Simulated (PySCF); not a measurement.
# Energy and gradient calculation of ZrNH3IOF

ZrNH3IOF, SMILES [NH2][Zr]([OH])([F])[I], computed with PBE0/def2-SVP, RKS, core potentials def2-svp (PySCF 2.14.0).

The geometry comes from this level: GFN2-xTB. Figures and captions count atoms from 1; the log counts them from 0 in places.

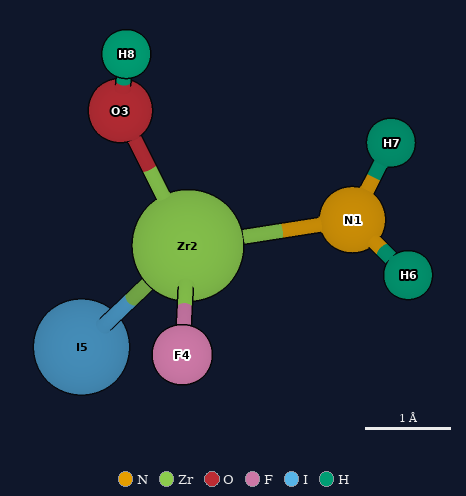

Fig. 1: The structure as given in the input (ball-and-stick view, seen at a tilt; atoms are numbered from 1 in the order of the input). Sticks mark near contacts. Bond lengths as drawn: F–Zr 1.87 Å, H–N 1.02 to 1.03 Å, H–O 0.96 Å, I–Zr 2.78 Å, N–Zr 2.01 Å and O–Zr 1.86 Å.

**Input (calc.py)**
```python
# [NH2][Zr]([OH])([F])[I]
import pyscf.grad
from pyscf import gto, dft

mol = gto.Mole()
mol.atom = [
    ('N', (1.156790, 0.913150, 0.211790)),
    ('Zr', (-0.412050, -0.177770, -0.407760)),
    ('O', (-1.269420, -0.922960, 1.065110)),
    ('F', (0.299340, -1.451080, -1.573430)),
    ('I', (-2.140550, 1.291620, -2.008170)),
    ('H', (2.049850, 0.773210, -0.277180)),
    ('H', (1.393750, 1.091180, 1.192910)),
    ('H', (-1.077720, -1.517350, 1.796720)),
]
mol.max_memory = 1860
mol.charge = 0
mol.basis = 'def2-svp'
mol.spin = 0
mol.ecp = {'Zr': 'def2-svp', 'I': 'def2-svp'}
mol.verbose = 4
mol.build()

calc0 = dft.RKS(mol, xc='pbe0')
calc0.conv_tol = 1e-10
calc0.grids.level = 5
calc0.kernel()
if not calc0.converged:
    calc0 = calc0.newton().run(calc0.mo_coeff, calc0.mo_occ)

e_final = calc0.e_tot
print('Final energy', e_final)
grad = calc0.Gradients().kernel()
calc0.analyze()
```

Hardware: 1 thread of Intel Xeon @ 2.70GHz, 189 GiB of memory available, shared host.

Launch command:
```bash
OMP_NUM_THREADS=1 python calc.py
```

**Output**
```
PySCF version 2.14.0

[INPUT] num. atoms = 8
[INPUT] num. electrons = 64
[INPUT] charge = 0
[INPUT] spin (= nelec alpha-beta = 2S) = 0
[INPUT] symmetry False subgroup None
[INPUT] Mole.unit = angstrom
[INPUT] Symbol           X                Y                Z      unit          X                Y                Z       unit  Magmom
[INPUT]  1 N      1.156790000000   0.913150000000   0.211790000000 AA    2.186016283636   1.725603410647   0.400225095922 Bohr   0.0
[INPUT]  2 Zr    -0.412050000000  -0.177770000000  -0.407760000000 AA   -0.778661649627  -0.335936613164  -0.770554724553 Bohr   0.0
[INPUT]  3 O     -1.269420000000  -0.922960000000   1.065110000000 AA   -2.398856137045  -1.744141623929   2.012766192535 Bohr   0.0
[INPUT]  4 F      0.299340000000  -1.451080000000  -1.573430000000 AA    0.565670618127  -2.742143784834  -2.973351776174 Bohr   0.0
[INPUT]  5 I     -2.140550000000   1.291620000000  -2.008170000000 AA   -4.045053255938   2.440808057011  -3.794891311568 Bohr   0.0
[INPUT]  6 H      2.049850000000   0.773210000000  -0.277180000000 AA    3.873655096440   1.461155136775  -0.523794287207 Bohr   0.0
[INPUT]  7 H      1.393750000000   1.091180000000   1.192910000000 AA    2.633805786113   2.062031352603   2.254273191255 Bohr   0.0
[INPUT]  8 H     -1.077720000000  -1.517350000000   1.796720000000 AA   -2.036595638966  -2.867375935109   3.395308722529 Bohr   0.0

nuclear repulsion = 287.404923152686
number of shells = 48
number of NR pGTOs = 211
number of NR cGTOs = 114
basis = def2-svp
ecp = {'Zr': 'def2-svp', 'I': 'def2-svp'}

******** <class 'pyscf.dft.rks.RKS'> ********
method = RKS
initial guess = minao
damping factor = 0
level_shift factor = 0
DIIS = <class 'pyscf.scf.diis.CDIIS'>
diis_start_cycle = 1
diis_space = 8
diis_damp = 0
SCF conv_tol = 1e-10
SCF conv_tol_grad = None
SCF max_cycles = 50
direct_scf = True
direct_scf_tol = 1e-13
XC library pyscf.dft.libxc version 7.0.0
    S. Lehtola, C. Steigemann, M. J.T. Oliveira, and M. A.L. Marques.,  SoftwareX 7, 1–5 (2018)
XC functionals = pbe0
radial grids:
    Treutler-Ahlrichs [JCP 102, 346 (1995); DOI:10.1063/1.469408] (M4) radial grids

becke partition: Becke, JCP 88, 2547 (1988); DOI:10.1063/1.454033
pruning grids: <function nwchem_prune>
grids dens level: 5
symmetrized grids: False
atomic radii adjust function: <function treutler_atomic_radii_adjust>
small_rho_cutoff = 0
Set gradient conv threshold to 1e-05
Initial guess from minao.
tot grids = 294824
init E= -538.625272857572
  HOMO = -0.824399048491372  LUMO = -0.7842514138738  gap/eV = 1.09247
cycle= 1 E= -573.396335250157  delta_E= -34.8  |g|= 3.52  |ddm|=  9.5
  HOMO = -0.0352221543501905  LUMO = 0.0372982311671477  gap/eV = 1.97338
cycle= 2 E= -564.327233506367  delta_E= 9.07  |g|= 4.75  |ddm|= 13.3
  HOMO = -0.10506850797262  LUMO = -0.0861801267063447  gap/eV = 0.51398
cycle= 3 E= -573.553698363152  delta_E= -9.23  |g|= 2.68  |ddm|= 11.9
  HOMO = -0.34464651515424  LUMO = -0.086709117025893  gap/eV = 7.01883
cycle= 4 E= -576.044547274931  delta_E= -2.49  |g|= 0.78  |ddm|= 3.61
  HOMO = -0.171180541617198  LUMO = -0.0699750273342047  gap/eV = 2.75394
cycle= 5 E= -576.041783578885  delta_E= 0.00276  |g|= 0.751  |ddm|= 1.82
  HOMO = -0.251504754026184  LUMO = -0.0175168911480486  gap/eV = 6.36713
cycle= 6 E= -576.20355524532  delta_E= -0.162  |g|= 0.204  |ddm|=  1.1
  HOMO = -0.255833024480414  LUMO = -0.0381528732454258  gap/eV = 5.92338
cycle= 7 E= -576.215515129645  delta_E= -0.012  |g|= 0.0551  |ddm|= 0.312
  HOMO = -0.261669541633954  LUMO = -0.0336496588631886  gap/eV = 6.20474
cycle= 8 E= -576.216127442732  delta_E= -0.000612  |g|= 0.0395  |ddm|= 0.0889
  HOMO = -0.261577986631699  LUMO = -0.0345966293816562  gap/eV = 6.17648
cycle= 9 E= -576.216410948888  delta_E= -0.000284  |g|= 0.00657  |ddm|= 0.0288
  HOMO = -0.261219961879601  LUMO = -0.0344315216218495  gap/eV = 6.17123
cycle= 10 E= -576.216421059908  delta_E= -1.01e-05  |g|= 0.000979  |ddm|= 0.00739
  HOMO = -0.261146869818335  LUMO = -0.0343279615959187  gap/eV = 6.17206
cycle= 11 E= -576.21642132069  delta_E= -2.61e-07  |g|= 0.000269  |ddm|= 0.00146
  HOMO = -0.261134966818937  LUMO = -0.0343478181515597  gap/eV = 6.17119
cycle= 12 E= -576.216421337636  delta_E= -1.69e-08  |g|= 0.000146  |ddm|= 0.000351
  HOMO = -0.261132823058867  LUMO = -0.0343580069103831  gap/eV = 6.17086
cycle= 13 E= -576.216421341809  delta_E= -4.17e-09  |g|= 6.35e-05  |ddm|= 0.000161
  HOMO = -0.26113171705426  LUMO = -0.0343559734654635  gap/eV = 6.17088
cycle= 14 E= -576.216421342633  delta_E= -8.25e-10  |g|= 2.18e-05  |ddm|= 6.03e-05
  HOMO = -0.26113496394585  LUMO = -0.0343563829425955  gap/eV = 6.17096
cycle= 15 E= -576.216421342742  delta_E= -1.09e-10  |g|= 6.05e-06  |ddm|= 2.68e-05
  HOMO = -0.261134038788001  LUMO = -0.0343554125745435  gap/eV = 6.17096
cycle= 16 E= -576.21642134275  delta_E= -7.96e-12  |g|= 1.81e-06  |ddm|= 8.92e-06
  HOMO = -0.26113390926376  LUMO = -0.0343559771914918  gap/eV = 6.17094
```

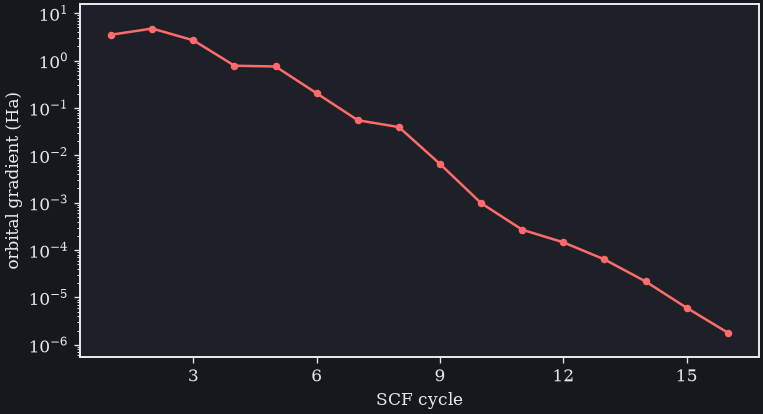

Fig. 2: Convergence of the self-consistent field: orbital gradient against the SCF cycle. The residual falls almost steadily, with no more than small rises.

```
Extra cycle  E= -576.216421342752  delta_E= -1.48e-12  |g|= 2.56e-06  |ddm|= 5.66e-06
converged SCF energy = -576.216421342752
Final energy -576.2164213427519

******** <class 'pyscf.grad.rks.Gradients'> for <class 'pyscf.dft.rks.RKS'> ********
unit = Eh/Bohr
grid_response = False
--------------- RKS gradients ---------------
         x                y                z
0 N    -0.0139592897     0.0081160205    -0.0091384103
1 Zr     0.0028292590    -0.0309068911     0.0296117516
2 O     0.0077438576     0.0166525418    -0.0315854648
3 F    -0.0097294394     0.0162572401     0.0103623902
4 I    -0.0003779967    -0.0003743132    -0.0026892089
5 H     0.0044165011    -0.0055362215    -0.0001873099
6 H     0.0025693131    -0.0041214388     0.0047681923
7 H     0.0064808846    -0.0000406844    -0.0011233171
----------------------------------------------
**** SCF Summaries ****
Total Energy =                        -576.216421342751914
Nuclear Repulsion Energy =             287.404923152685797
One-electron Energy =                -1489.865526662665388
Two-electron Energy =                  626.244182167227677
Two-electron Coulomb Energy =          681.327374000883765
DFT Exchange-Correlation Energy =      -55.083191833656059
HOMO-LUMO gap [eV] =                     6.170941850435820
**** MO energy ****
MO #1   energy= -24.7590028950226  occ= 2
MO #2   energy= -19.2389302190627  occ= 2
MO #3   energy= -14.3884836571301  occ= 2
MO #4   energy= -6.86673625611883  occ= 2
MO #5   energy= -4.8777210454843   occ= 2
MO #6   energy= -4.87284942061191  occ= 2
MO #7   energy= -4.87263872225573  occ= 2
MO #8   energy= -2.182513479774    occ= 2
MO #9   energy= -1.90549161051705  occ= 2
MO #10  energy= -1.90366926865214  occ= 2
MO #11  energy= -1.9034836016597   occ= 2
MO #12  energy= -1.89909745888412  occ= 2
MO #13  energy= -1.89909355712064  occ= 2
MO #14  energy= -1.34897975070047  occ= 2
MO #15  energy= -1.32155814542816  occ= 2
MO #16  energy= -1.30544181335311  occ= 2
MO #17  energy= -1.12440445854303  occ= 2
MO #18  energy= -0.999450696732726 occ= 2
MO #19  energy= -0.847078317240172 occ= 2
MO #20  energy= -0.674933001407673 occ= 2
MO #21  energy= -0.54167534931743  occ= 2
MO #22  energy= -0.502919062015359 occ= 2
MO #23  energy= -0.460494116287728 occ= 2
MO #24  energy= -0.446216075534662 occ= 2
MO #25  energy= -0.444296152494775 occ= 2
MO #26  energy= -0.408220904680043 occ= 2
MO #27  energy= -0.390433305084567 occ= 2
MO #28  energy= -0.377956046190015 occ= 2
MO #29  energy= -0.313761331279155 occ= 2
MO #30  energy= -0.298375280413067 occ= 2
MO #31  energy= -0.265229096614992 occ= 2
MO #32  energy= -0.26113390926376  occ= 2
MO #33  energy= -0.0343559771914918 occ= 0
MO #34  energy= -0.029894461292903 occ= 0
MO #35  energy= -0.0137865525821087 occ= 0
MO #36  energy= -0.012539036040737 occ= 0
MO #37  energy= 0.0131825555423967 occ= 0
MO #38  energy= 0.0257996371518573 occ= 0
MO #39  energy= 0.0320280103383791 occ= 0
MO #40  energy= 0.038477065455862  occ= 0
MO #41  energy= 0.0512380690622429 occ= 0
MO #42  energy= 0.121995805968694  occ= 0
MO #43  energy= 0.140996371653699  occ= 0
MO #44  energy= 0.150946688855237  occ= 0
MO #45  energy= 0.173335773666401  occ= 0
MO #46  energy= 0.228185261529472  occ= 0
MO #47  energy= 0.231174452777499  occ= 0
MO #48  energy= 0.241819382556559  occ= 0
MO #49  energy= 0.244275536835004  occ= 0
MO #50  energy= 0.252171834638571  occ= 0
MO #51  energy= 0.300104575931034  occ= 0
MO #52  energy= 0.376989516207555  occ= 0
MO #53  energy= 0.419223075989386  occ= 0
MO #54  energy= 0.431118380558302  occ= 0
MO #55  energy= 0.449090797849533  occ= 0
MO #56  energy= 0.455844333701822  occ= 0
MO #57  energy= 0.463775292673765  occ= 0
MO #58  energy= 0.482322451102402  occ= 0
MO #59  energy= 0.496970020999781  occ= 0
MO #60  energy= 0.554059195693374  occ= 0
MO #61  energy= 0.572051347183972  occ= 0
MO #62  energy= 0.633479692783889  occ= 0
MO #63  energy= 0.638787179459133  occ= 0
MO #64  energy= 0.662981440024999  occ= 0
MO #65  energy= 0.772593575969392  occ= 0
MO #66  energy= 0.828898140083434  occ= 0
MO #67  energy= 0.852827992366263  occ= 0
MO #68  energy= 0.886026115774931  occ= 0
MO #69  energy= 0.911546314010979  occ= 0
MO #70  energy= 0.928857032569896  occ= 0
MO #71  energy= 0.948807157888577  occ= 0
MO #72  energy= 0.980475390784254  occ= 0
MO #73  energy= 0.98936299205571   occ= 0
MO #74  energy= 1.02933638850254   occ= 0
MO #75  energy= 1.0533613174455    occ= 0
MO #76  energy= 1.07734631737486   occ= 0
MO #77  energy= 1.10244729262897   occ= 0
MO #78  energy= 1.13583123952077   occ= 0
MO #79  energy= 1.20749509519464   occ= 0
MO #80  energy= 1.25318189793891   occ= 0
MO #81  energy= 1.32187334220223   occ= 0
MO #82  energy= 1.37179580474311   occ= 0
MO #83  energy= 1.38160666340715   occ= 0
MO #84  energy= 1.40079661566961   occ= 0
MO #85  energy= 1.43280141349435   occ= 0
MO #86  energy= 1.52337083745185   occ= 0
MO #87  energy= 1.58525326667076   occ= 0
MO #88  energy= 1.70021248109414   occ= 0
MO #89  energy= 1.74359844534961   occ= 0
MO #90  energy= 1.77757738470471   occ= 0
MO #91  energy= 1.89210679368989   occ= 0
MO #92  energy= 2.09487498425384   occ= 0
MO #93  energy= 2.12257088850185   occ= 0
MO #94  energy= 2.23508559052516   occ= 0
MO #95  energy= 2.56124632710778   occ= 0
MO #96  energy= 2.5785733197249    occ= 0
MO #97  energy= 2.67595355757088   occ= 0
MO #98  energy= 2.69012899594527   occ= 0
MO #99  energy= 2.76301439072289   occ= 0
MO #100 energy= 2.9544700216372    occ= 0
MO #101 energy= 3.04200505968242   occ= 0
MO #102 energy= 3.05805703973579   occ= 0
MO #103 energy= 3.09018025475375   occ= 0
MO #104 energy= 3.09401582272901   occ= 0
MO #105 energy= 3.19233046824354   occ= 0
MO #106 energy= 3.20381600428552   occ= 0
MO #107 energy= 3.34696595209204   occ= 0
MO #108 energy= 3.363621351685     occ= 0
MO #109 energy= 3.71025289129575   occ= 0
MO #110 energy= 18.6900517645844   occ= 0
MO #111 energy= 18.698701891512    occ= 0
MO #112 energy= 18.8039233965513   occ= 0
MO #113 energy= 33.3585899697705   occ= 0
MO #114 energy= 56.0622810007367   occ= 0
 ** Mulliken pop on meta-lowdin orthogonal AOs  **
 ** Mulliken pop  **
pop of  0 N 1s            1.99990
pop of  0 N 2s            1.41597
pop of  0 N 3s            0.02164
pop of  0 N 2px           1.37772
pop of  0 N 2py           1.70781
pop of  0 N 2pz           1.27792
pop of  0 N 3px           0.02217
pop of  0 N 3py           0.03952
pop of  0 N 3pz           0.01203
pop of  0 N 3dxy          0.00111
pop of  0 N 3dyz          0.00061
pop of  0 N 3dz^2         0.00146
pop of  0 N 3dxz          0.00117
pop of  0 N 3dx2-y2       0.00187
pop of  1 Zr 4s           1.85382
pop of  1 Zr 5s           0.51754
pop of  1 Zr 6s           0.03915
pop of  1 Zr 7s           0.05293
pop of  1 Zr 8s           0.12510
pop of  1 Zr 4px          1.98368
pop of  1 Zr 4py          1.78131
pop of  1 Zr 4pz          1.77523
pop of  1 Zr 5px          0.03322
pop of  1 Zr 5py          0.12423
pop of  1 Zr 5pz          0.13537
pop of  1 Zr 6px          0.00700
pop of  1 Zr 6py          0.10239
pop of  1 Zr 6pz          0.11115
pop of  1 Zr 4dxy         0.33421
pop of  1 Zr 4dyz         0.19062
pop of  1 Zr 4dz^2        0.29155
pop of  1 Zr 4dxz         0.17240
pop of  1 Zr 4dx2-y2      0.54310
pop of  1 Zr 5dxy         0.06571
pop of  1 Zr 5dyz         0.09836
pop of  1 Zr 5dz^2        0.07088
pop of  1 Zr 5dxz         0.10365
pop of  1 Zr 5dx2-y2      0.03969
pop of  1 Zr 4f-3         0.00640
pop of  1 Zr 4f-2         0.01918
pop of  1 Zr 4f-1         0.00574
pop of  1 Zr 4f+0         0.00749
pop of  1 Zr 4f+1         0.00789
pop of  1 Zr 4f+2         0.00685
pop of  1 Zr 4f+3         0.00468
pop of  2 O 1s            1.99993
pop of  2 O 2s            1.68617
pop of  2 O 3s            0.01429
pop of  2 O 2px           1.81277
pop of  2 O 2py           1.71875
pop of  2 O 2pz           1.55528
pop of  2 O 3px           0.00912
pop of  2 O 3py           0.01183
pop of  2 O 3pz           0.01775
pop of  2 O 3dxy          0.00074
pop of  2 O 3dyz          0.00191
pop of  2 O 3dz^2         0.00098
pop of  2 O 3dxz          0.00101
pop of  2 O 3dx2-y2       0.00084
pop of  3 F 1s            1.99996
pop of  3 F 2s            1.93681
pop of  3 F 3s            0.02462
pop of  3 F 2px           1.88254
pop of  3 F 2py           1.85606
pop of  3 F 2pz           1.84805
pop of  3 F 3px           0.00470
pop of  3 F 3py           0.00649
pop of  3 F 3pz           0.01292
pop of  3 F 3dxy          0.00052
pop of  3 F 3dyz          0.00092
pop of  3 F 3dz^2         0.00065
pop of  3 F 3dxz          0.00057
pop of  3 F 3dx2-y2       0.00057
pop of  4 I 4s            1.78311
pop of  4 I 5s            1.93230
pop of  4 I 6s            0.08470
pop of  4 I 7s            0.17211
pop of  4 I 4px           0.03168
pop of  4 I 4py           0.41832
pop of  4 I 4pz           0.41897
pop of  4 I 5px           1.80894
pop of  4 I 5py           1.61316
pop of  4 I 5pz           1.61353
pop of  4 I 6px           0.26139
pop of  4 I 6py           1.60619
pop of  4 I 6pz           1.67626
pop of  4 I 7px           1.44256
pop of  4 I 7py           0.00996
pop of  4 I 7pz           0.00656
pop of  4 I 4dxy          1.75945
pop of  4 I 4dyz          1.75849
pop of  4 I 4dz^2         1.75959
pop of  4 I 4dxz          1.75876
pop of  4 I 4dx2-y2       1.99883
pop of  4 I 5dxy          0.23349
pop of  4 I 5dyz          0.23532
pop of  4 I 5dz^2         0.23088
pop of  4 I 5dxz          0.23707
pop of  4 I 5dx2-y2       0.00478
pop of  5 H 1s            0.77692
pop of  5 H 2s            0.01107
pop of  5 H 2px           0.00153
pop of  5 H 2py           0.00175
pop of  5 H 2pz           0.00087
pop of  6 H 1s            0.77539
pop of  6 H 2s            0.01307
pop of  6 H 2px           0.00093
pop of  6 H 2py           0.00186
pop of  6 H 2pz           0.00152
pop of  7 H 1s            0.63448
pop of  7 H 2s            0.02073
pop of  7 H 2px           0.00173
pop of  7 H 2py           0.00182
pop of  7 H 2pz           0.00178
 ** Mulliken atomic charges  **
charge of    0N =     -0.88089
charge of    1Zr =      1.38949
charge of    2O =     -0.83137
charge of    3F =     -0.57538
charge of    4I =      0.14361
charge of    5H =      0.20786
charge of    6H =      0.20723
charge of    7H =      0.33946
Dipole moment(X, Y, Z, Debye):  2.94678, -1.63147,  4.33035
```

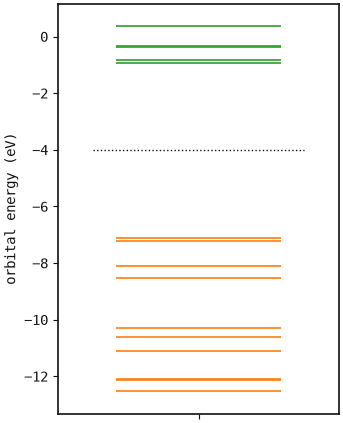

Fig. 3: Orbital energies near the frontier; the dotted line parts filled from empty levels, and levels within 0.02 eV of each other stand side by side. Highest filled −7.11 eV, lowest empty −0.93 eV, 6.18 eV apart.

**Key numbers**

```json
{"quantity": "outcome", "value": "converged"}
{"quantity": "total energy", "value": "−576.216421 hartree"}
{"quantity": "basis functions", "value": "114"}
{"quantity": "largest force", "value": "2.206 eV/Å"}
{"quantity": "HOMO", "value": "−7.11 eV"}
{"quantity": "LUMO", "value": "−0.93 eV"}
{"quantity": "dipole moment", "value": "5.49 D"}
{"quantity": "wall time", "value": "66 s"}
{"quantity": "peak memory", "value": "1.2 GiB"}
```
